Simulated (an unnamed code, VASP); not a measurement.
**Cross-check of CsAu between VASP and the unnamed code**

One calculation is typed for both programs; each brings its own data sets and cutoff. How far apart do they land? The cell comes out of the VASP series on this material, whose earlier steps may have relaxed, scaled or displaced it; both programs get it as it stands.

Main program and level: unnamed code; plane waves, with VASP 6.6.1 beside it; relaxation of cell and atoms at PBEsol.

### 1. Set-up

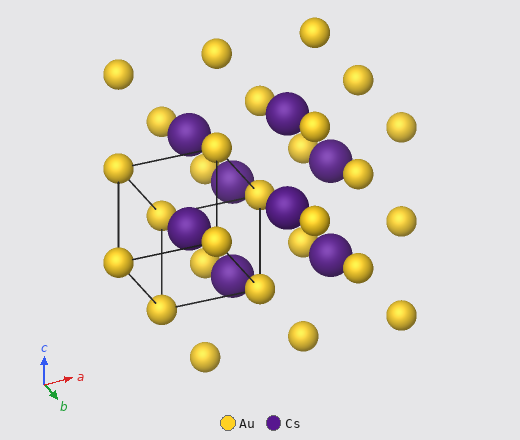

Start, viewed from a free direction; gold yellow, caesium purple. 2×2×2 cells are drawn. Some periodic images of atoms are drawn too.

Structure file:

```cif
data_structure
_symmetry_space_group_name_H-M 'Pm-3m'
_symmetry_Int_Tables_number 221
_cell_length_a 4.1674
_cell_length_b 4.1674
_cell_length_c 4.1674
_cell_angle_alpha 90.000
_cell_angle_beta 90.000
_cell_angle_gamma 90.000
_cell_volume 72.37
loop_
_atom_site_label
_atom_site_type_symbol
_atom_site_symmetry_multiplicity
_atom_site_Wyckoff_symbol
_atom_site_fract_x
_atom_site_fract_y
_atom_site_fract_z
_atom_site_occupancy
Au1 Au 1 a 0.00000 0.00000 0.00000 1
Cs1 Cs 1 b 0.50000 0.50000 0.50000 1
```

### 2. VASP: relaxation of cell and atoms, PBEsol

The relaxed volume is the usual yardstick between codes: its relative difference is about their pressure difference at one cell divided by the bulk modulus.

Lines of VASP's logs that name or quote its potential files are left out.

INCAR reads:

```
SYSTEM = CsAu
PREC = Accurate
ENCUT = 450
EDIFF = 1E-06
NELM = 100
ISMEAR = 1
SIGMA = 0.15
LREAL = .FALSE.
ALGO = Normal
GGA = PS
NBANDS = 16
LASPH = .TRUE.
LORBIT = 11
LWAVE = .FALSE.
LCHARG = .FALSE.
KPAR = 4
IBRION = 2
NSW = 50
ISIF = 3
EDIFFG = -0.006
```

POSCAR reads:

```
CsAu
1.0
    4.1673640147      0.0000000000      0.0000000000
    0.0000000000      4.1673640147      0.0000000000
    0.0000000000      0.0000000000      4.1673640147
Au Cs
1 1
Direct
    0.0000000000      0.0000000000      0.0000000000
    0.5000000000      0.5000000000      0.5000000000
```

KPOINTS reads:

```
Automatic mesh
0
Gamma
10 10 10
0 0 0
```

PAW data sets: Au and Cs_sv (PBE family, release 64).

Command:

```console
mpirun -np 4 vasp_std
```

Numbers of over 12 decimals in the logs are rounded to 6 here.

Output:

```text
[banner, memory and clock lines left out]
running    4 mpi-ranks, on    1 nodes
 distrk:  each k-point on    1 cores,    4 groups
 distr:  one band on    1 cores,    1 groups

 POSCAR found type information on POSCAR AuCs
 POSCAR found :  2 types and       2 ions
|                                                                             |
|               ----> ADVICE to this user running VASP <----                  |
|                                                                             |
|     You enforced a specific xc type in the INCAR file but a different       |
|     [... a line on the potential file left out ...]
|     I HOPE YOU KNOW WHAT YOU ARE DOING!                                     |
|                                                                             |

 LDA part: xc-table for (Slater+PW92), standard interpolation
 POSCAR, INCAR and KPOINTS ok, starting setup
 FFT: planning ... GRIDC
 FFT: planning ... GRID_SOFT
 FFT: planning ... GRID
 WAVECAR not read
 entering main loop
       N       E                     dE             d eps       ncg     rms          rms(c)
DAV:   1     0.101891138589E+03    0.10189E+03   -0.82038E+03  1856   0.945E+02
DAV:   2    -0.743805907812E+00   -0.10263E+03   -0.97573E+02  2384   0.192E+02
DAV:   3    -0.531389499799E+01   -0.45701E+01   -0.45628E+01  2184   0.420E+01
DAV:   4    -0.534578156244E+01   -0.31887E-01   -0.31885E-01  2256   0.383E+00
DAV:   5    -0.534605122090E+01   -0.26966E-03   -0.26966E-03  2240   0.346E-01    0.257E+00
DAV:   6    -0.523715558575E+01    0.10890E+00   -0.27894E-01  1928   0.375E+00    0.875E-01
DAV:   7    -0.521475793298E+01    0.22398E-01   -0.22444E-02  2184   0.972E-01    0.467E-01
DAV:   8    -0.521014444259E+01    0.46135E-02   -0.13882E-02  2128   0.795E-01    0.177E-01
DAV:   9    -0.521031057120E+01   -0.16613E-03   -0.95162E-04  2024   0.189E-01    0.159E-02
DAV:  10    -0.521031641689E+01   -0.58457E-05   -0.13738E-05  2320   0.240E-02    0.974E-03
DAV:  11    -0.521031943119E+01   -0.30143E-05   -0.52410E-06  2160   0.151E-02    0.141E-03
DAV:  12    -0.521031965596E+01   -0.22478E-06   -0.37927E-07  1384   0.365E-03
   1 F= -.52103197E+01 E0= -.52103226E+01  d E =-.521032E+01
 curvature:   0.00 expect dE= 0.000E+00 dE for cont linesearch  0.000E+00
 trial: gam= 0.00000 g(F)=  0.000E+00 g(S)=  0.682E-05 ort = 0.000E+00 (trialstep = 0.100E+01)
 search vector abs. value=  0.682E-05
 reached required accuracy - stopping structural energy minimisation
```

OUTCAR, selected parts (step 2):

```text
ion  position               nearest neighbor table
   1  0.000  0.000  0.000-
   2  0.500  0.500  0.500-

  LATTYP: Found a simple cubic cell.
 ALAT       =     4.1673640147

 Subroutine GETGRP returns: Found 48 space group operations
 (whereof 48 operations were pure point group operations)

The static configuration has the point symmetry O_h .

 Found     56 irreducible k-points:

   k-points           NKPTS =     56   k-points in BZ     NKDIM =     56   number of bands    NBANDS=     16

   dimension x,y,z NGX =    30 NGY =   30 NGZ =   30
   dimension x,y,z NGXF=    60 NGYF=   60 NGZF=   60

   ENCUT  =  450.0 eV  33.07 Ry    5.75 a.u.   7.21  7.21  7.21*2*pi/ulx,y,z

   NELECT =      20.0000    total number of electrons

 k-points in reciprocal lattice and weights: Automatic mesh
   0.00000000  0.00000000  0.00000000       0.001
   0.10000000  0.00000000  0.00000000       0.006
   0.20000000  0.00000000  0.00000000       0.006
   0.30000000  0.00000000  0.00000000       0.006
   0.40000000  0.00000000  0.00000000       0.006
   0.50000000  0.00000000  0.00000000       0.003
   0.10000000  0.10000000  0.00000000       0.012
   0.20000000  0.10000000  0.00000000       0.024
   0.30000000  0.10000000  0.00000000       0.024
[...]
0.50000000  0.50000000  0.40000000       0.006
   0.50000000  0.50000000  0.50000000       0.001

 average (electrostatic) potential at core
       1 -69.3219       2 -48.4828

 E-fermi :   2.4474

 k-point     1 :       0.0000    0.0000    0.0000
  band No.  band energies     occupation
    ...
      6      -0.4294      2.00000
      7      -0.4294      2.00000
      8       0.0564      2.00000
      9       0.0564      2.00000
     10       0.0564      2.00000
     11       6.2625      0.00000
     12       6.2625      0.00000
     13       9.0642      0.00000
     14       9.0642      0.00000
     15       9.0642      0.00000
    ...

 k-point     2 :       0.1000    0.0000    0.0000
  band No.  band energies     occupation
    ...
      6      -0.4180      2.00000
      7      -0.3785      2.00000
      8       0.0598      2.00000
      9       0.0598      2.00000
     10       0.0603      2.00000
     11       6.2427      0.00000
     12       6.2552      0.00000
     13       8.6198      0.00000
     14       8.6428      0.00000
     15       8.6428      0.00000
    ...

 k-point     3 :       0.2000    0.0000    0.0000
  band No.  band energies     occupation
    ...
      6      -0.3720      2.00000
      7      -0.2432      2.00000
      8       0.0696      2.00000
      9       0.0696      2.00000
     10       0.0704      2.00000
     11       5.7781      0.00000
     12       6.2351      0.00000
     13       7.9217      0.00000
     14       7.9217      0.00000
     15       8.4684      0.00000
    ...

  Total        0.0097059      0.0097059      0.0097059     -0.0000000      0.0000000     -0.0000000
  in kB        0.2148633      0.2148633      0.2148633     -0.0000000      0.0000000     -0.0000000
  external PRESSURE =       0.2148633 kB  Pullay stress =       0.0000000 kB

  energy-cutoff  :      450.00
  volume of cell :       72.37
      direct lattice vectors                 reciprocal lattice vectors
     4.167364015  0.000000000  0.000000000     0.239959839  0.000000000  0.000000000
     0.000000000  4.167364015  0.000000000     0.000000000  0.239959839  0.000000000
     0.000000000  0.000000000  4.167364015     0.000000000  0.000000000  0.239959839

 POSITION                                       TOTAL-FORCE (eV/Angst)
 -----------------------------------------------------------------------------------
      0.00000      0.00000      0.00000         0.000000      0.000000      0.000000
      2.08368      2.08368      2.08368         0.000000      0.000000      0.000000
 -----------------------------------------------------------------------------------
    total drift:                                0.000000     -0.000000     -0.000000

  FREE ENERGIE OF THE ION-ELECTRON SYSTEM (eV)
  ---------------------------------------------------
  free  energy   TOTEN  =        -5.2103196560 eV

  energy  without entropy=       -5.2103283673  energy(sigma->0) =       -5.21032256

 reached required accuracy - stopping structural energy minimisation

 total charge
# of ion       s       p       d       tot
------------------------------------------
    1        0.823   0.023   8.805   9.651
    2        1.854   4.654   0.058   6.565
--------------------------------------------------
tot          2.677   4.676   8.863  16.216

[... 3 further parts left out ...]
```

### 3. The unnamed code: relaxation of cell and atoms, PBEsol

The unnamed code runs on its default PAW (the set named soft_2) files.

The same cell, functional, mesh and smearing now go to the unnamed code, which takes its cutoff from its data sets.

input.yaml reads:

```yaml
crystal:
  lattice:
    - [4.1673640147, 0.0, 0.0]
    - [0.0, 4.1673640147, 0.0]
    - [0.0, 0.0, 4.1673640147]
  atoms:
    - { symbol: Au, position: [0.0, 0.0, 0.0] }
    - { symbol: Cs, position: [0.5, 0.5, 0.5] }
hamiltonian:
  xc: pbesol
  pseudopotentials: { kind: paw }
kpoints:
  mp_grid: { grid: [10, 10, 10] }
scf:
  occupations: { method: methfessel_paxton, width: 0.15 }
relax:
  f_tol: 0.01
  max_steps: 60
  cell: { stress_tol: 0.05 }
output:
  forces: true
  stress: true
  write_density: true
  write_potential: true
  elf: true
  volumetric_format: npy
```

Command:

```console
dft run input.yaml --threads 4 --pin off --max-ram 9216MiB --backend cpu --events-out ev --progress --plain --runs-dir out
```

Output:

```text
Engine: dft, x86_64-unknown-linux-gnu
Pseudopotentials: kind: paw
Pseudopotential: Au, paw, valence charge 19, recommended cutoff 420 eV (normal), Au.paw
Pseudopotential: Cs, paw, valence charge 9, recommended cutoff 420 eV (normal), Cs.paw
Functional definition: PBEsol
  exchange = pbesol_x
  correlation = pbesol_c
Crystal: 2 atoms, lattice volume = 72.374 Å³
Basis set: ecut = 420 eV, 1365 PW (Γ), exchange–correlation on 60×60×60 points (8 copies of the dense FFT grid, shifted against one another)
Bands: 18, of which v1, the nominal top of the filled ones, is band 14 counted from 1 (13 counted from 0)
Symmetry: 48 space group operations
Space group: Pm-3m (ITA 221), of the structure as read, at distance tolerance 4.2e-5 Å
k-points: 56 of 1000
Non-local potential: Au, projectors of the file, l = 0: 3, l = 1: 2, l = 2: 2, l = 3: 1
Non-local potential: Cs, projectors of the file, l = 0: 3, l = 1: 2, l = 2: 2, l = 3: 2
PAW form: soft (Blöchl's): semilocal exchange-correlation on the pseudo side does not see the compensation charge
PAW frozen core: Au, regenerated for the run's functional, and the local potential with it (the file was generated under x = pbe(κ = 0.804, μ = 0.219515), c = pbe(β = 0.066725))
PAW frozen core: Cs, regenerated for the run's functional, and the local potential with it (the file was generated under x = pbe(κ = 0.804, μ = 0.219515), c = pbe(β = 0.066725))
PAW one-centre angular grid: Au, 590 points (default); XC on 64 Gauss nodes
PAW one-centre angular grid: Cs, 194 points (default); XC on 64 Gauss nodes
Initial density: superposition of atomic densities (neutral atoms: chi_scale 0, normalization atom), corrected by the library's trained network
Initial wavefunctions: pseudopotential atomic-orbital guess
Functional: x = pbesol(κ = 0.804, μ = 0.123457), c = pbesol(β = 0.046)
SCF iter   1: F=—  HF=-18593.235260 eV  |F-HF|=—  |Δ(HF+E_count)|=         —  Δρ=2.03e-3  dr2=4.17e-3  ethr=1.77e-3  ⟨swp⟩=5.2  Hψ=4827  notcnv=0
preconditioner: auto → Resta (q_TF=auto, 2.329 Å⁻¹)  ε∞=6.0  [insulator: Δε(μ)=0.789 eV  Ē_g=8.244 eV  σ=0.150 eV  W_gap=1.00  n_scr=18 (ndim 8)  ℏωp=18.5 eV  f_vac=0.000  D(μ)=-0.00/eV (n_scr^D=0)  ε∞_Penn≈6.0]
SCF iter   2: F=—  HF=-18593.235564 eV  |F-HF|=—  |Δ(HF+E_count)|=   3.04e-4  S|Δr|=    0.00e0  Δρ=9.79e-4  dr2=8.27e-4  ethr=1.49e-5  ⟨swp⟩=2.2  Hψ=1944  notcnv=0
SCF iter   3: F=—  HF=-18593.235591 eV  |F-HF|=—  |Δ(HF+E_count)|=   2.78e-5  S|Δr|=    0.00e0  Δρ=3.20e-4  dr2=9.54e-5  ethr=2.95e-6  ⟨swp⟩=2.2  Hψ=1573  notcnv=0
SCF iter   4: F=—  HF=-18593.235632 eV  |F-HF|=—  |Δ(HF+E_count)|=   4.03e-5  S|Δr|=    0.00e0  Δρ=6.96e-5  dr2=3.04e-6  ethr=3.41e-7  ⟨swp⟩=2.0  Hψ=1537  notcnv=0
SCF iter   5: F=—  HF=-18593.235636 eV  |F-HF|=—  |Δ(HF+E_count)|=   4.50e-6  S|Δr|=    0.00e0  Δρ=1.65e-5  dr2=2.18e-7  ethr=1.08e-8  ⟨swp⟩=2.0  Hψ=1554  notcnv=0
SCF iter   6: F=-18593.235636 eV  HF=-18593.235636 eV  |F-HF|=3.19e-8  |Δ(HF+E_count)|=   1.33e-7  S|Δr|=    0.00e0  Δρ=7.08e-6  dr2=4.40e-8  ethr=3.57e-10  ⟨swp⟩=8.5  Hψ=5986  notcnv=0
SCF 1 converged in 6 iterations: F = -18593.235636 eV  dr2 = 4.40e-8
  greatest PAW one-centre occupation: 1.001 electrons in one spin orbital (limit 2), on the Au atom at site 0 (counted from 0), in its partial waves of l = 0
relax step   1: F+E_penalty+E_count = -18593.23563630 eV  Δ(F+E_penalty+E_count) = +0.000e0 eV  max|allowed force component| = 2.104e-29 eV/Å  Δτ_max = 0.0000 Å  P = -0.062 GPa  Ω = 72.374 Å³  (6 SCF iters, dr2 threshold 1.00e-7 eV, accepted)
[...]
relax step   2: F+E_penalty+E_count = -18593.23567914 eV  Δ(F+E_penalty+E_count) = -4.284e-5 eV  max|allowed force component| = 5.095e-31 eV/Å  Δτ_max = 0.0000 Å  P = -0.038 GPa  Ω = 72.259 Å³  energy of the carried Pulay correction = +6.939e-6 eV  (5 SCF iters, dr2 threshold 9.56e-9 eV, accepted)
[...]
relax step   3: F+E_penalty+E_count = -18593.23567463 eV  Δ(F+E_penalty+E_count) = +4.511e-6 eV  max|allowed force component| = 3.484e-30 eV/Å  Δτ_max = 0.0000 Å  P = -0.038 GPa  Ω = 72.259 Å³  stress off target by 3.81e-2 GPa  SCF on the basis re-selected at this cell (its energy is not comparable with the rows above)  (6 SCF iters)
basis re-selected at this cell: Δ(F+E_penalty+E_count) = +4.511e-6 eV, ΔP = -0.000 GPa vs the last step (what re-selecting the basis moved, of the pressure what is left beyond the Pulay correction that the steps carried, after the strain that the cell walked since its last selection, with what the two solves' SCF thresholds leave and, on support functions, any second-order correction that the steps lacked; it is no m [...]
SCF converged after 6 iterations
Stability not checked: this state was not tested for a lower state beside it, because cold or Methfessel-Paxton smearing, or corrected tetrahedra, fill the levels in a way that the test cannot read (fill_not_monotonic; see scf.lower_state_search)
Free energy (F): -18593.235675 eV
Harris-Foulkes:  -18593.235675 eV  (|F-HF|=3.64e-12)
Internal energy: -18593.235676 eV  (E = F + TS)
E sigma→0 (E₀):  -18593.235675 eV
Entropy (-TS):   0.000002 eV (0.001 meV/atom)
Fermi energy:    8.136661 eV
Step filling:    the computed levels leave a gap of 0.7923 eV = 5.3 smearing widths at the electron count; against every level under it full and every level over it empty, smearing changes F+E_penalty+E_count by +1.19e-4 meV and its σ→0 estimate by -3.18e-4 meV
--- Per-component energies (eV) ---
  E_band       = -440.038251
  E_kinetic    = 751.393332
  E_local      = -3212.560054  (includes V_loc(G=0)·N_el)
  E_nonlocal   = 108.005944
  E_hartree    = 1351.199891
  E_xc         = -399.595022
  E_vxc        = -401.075786  (∫ρ·V_xc dr)
  E_paw        = -14550.252804  (= ΣΔE_a)
  E_vpaw       = -388.202709  (= ΣTr[D̂ρ^β])
  E_aug_tail   = 0.001365  (compensation charges beyond the density's cutoff)
  E_ewald      = -2641.881967
  E_core_change = 0.453639  (= ΣΔE_core)
  E_smearing   = 0.000002  (= −TS)
  E_closure    = 0.000000  (closes the sum)
  Σ components = -18593.235675   (vs F -18593.235675, Δ=0.00e0)
--- Forces (eV/Å), atoms counted from 1 ---
  atom   1  Au    -0.00000000    -0.00000000    -0.00000000
  atom   2  Cs     0.00000000    -0.00000000     0.00000000
  max |Σ_I F_I| component: 5.65e-30 eV/Å
--- Stress (GPa, compression-positive) ---
       -0.038102      -0.000000       0.000000
       -0.000000      -0.038102      -0.000000
        0.000000      -0.000000      -0.038102
  P = ⅓ Tr σ = -0.0381 GPa (-0.381 kbar)
--- Band table (eV; the first three rows and the last of 56) ---
  k-point 0: bands = [... 10 lower, 5.0225, 5.5102, 5.5102, 5.5102, 11.7307, 11.7307, 14.3948, 14.3948]
  k-point 1: bands = [... 10 lower, 5.0736, 5.5134, 5.5134, 5.5136, 11.7105, 11.7232, 13.9712, 14.0194]
  k-point 2: bands = [... 10 lower, 5.2092, 5.5226, 5.5227, 5.5227, 11.2402, 11.7027, 13.3423, 13.3423]
  k-point 55: bands = [... 10 lower, 5.5780, 5.7767, 5.7767, 7.7577, 9.0938, 9.0938, 9.0938, 17.1050]
--- Relaxed structure (2 steps of the walk, 2 accepted, 1 SCFs on fresh bases) ---
  F+E_penalty+E_count = -18593.23567463 eV   max|allowed force component| = 3.484e-30 eV/Å   (the final SCF, on the basis selected at the relaxed cell)
  cell:  # Å, volume = 72.2589 Å³
    - [4.165149, 0, 0]
    - [0, 4.165149, 0.0]
    - [0, 0.0, 4.165149]
  atoms:
    - { symbol: Au, position: [0, 0, 0.0] }
    - { symbol: Cs, position: [0.500000, 0.500000, 0.500000] }
```

Elapsed: 1.2 s, on 4 threads of AMD EPYC 9B45 (Zen 5), shared host; peak memory 0.49 GiB.

### 4. Comparison

Known differences besides the PAW data sets themselves: both relaxations stop at a tolerance, which leaves soft axes loose, and VASP keeps its plane-wave basis; the data sets hold 28 valence electrons in the unnamed code (default PAW (the set named soft_2) files) and 20 in VASP; the cutoff is 420 eV in the unnamed code and 450 eV in VASP; the unnamed code makes its cores anew for this functional, VASP keeps those of its PBE data sets; the unnamed code adds a Pulay correction to the stress that steers its cell, VASP none. Total energies have different zeros and are not compared.

Both answers:

```
                                         quantity  unnamed  VASP  difference
                                      volume (Å³)   72.26  72.37     -0.16 %
edge a after relaxation, in the typed setting (Å)   4.165  4.167     -0.06 %
```

The walks stopped with -0.04 GPa left in the unnamed code and 0.02 GPa in VASP; each walk ends within a tolerance, so the volume difference is uncertain by about these residues over the bulk modulus, most in soft cells.

### 5. Outcome

| Quantity | Value |
| --- | --- |
| difference in volume (relaxation of cell and atoms, PBEsol) | -0.16 % |

What this shows: The difference in volume is -0.16 % (relaxation of cell and atoms, PBEsol), within the 1.2 % picked in this series as the mark of a large difference, as far as the stopping tolerances let one tell. Differences of this kind measure data sets and numerical settings, not the functional's error against experiment.

[Lines on the potential files, build, host, timing and source positions are cut from VASP's logs without a mark.]

[Logs are printed without paths, hosts, clocks, repeated set-up lines and the standing remarks that a program may print on its own settings, such as how far it seeks lower states.]

[Hosts, paths, dates, database ids (printed as entryN), source tags and the programs' standing remarks are cut or masked in the printed files.]
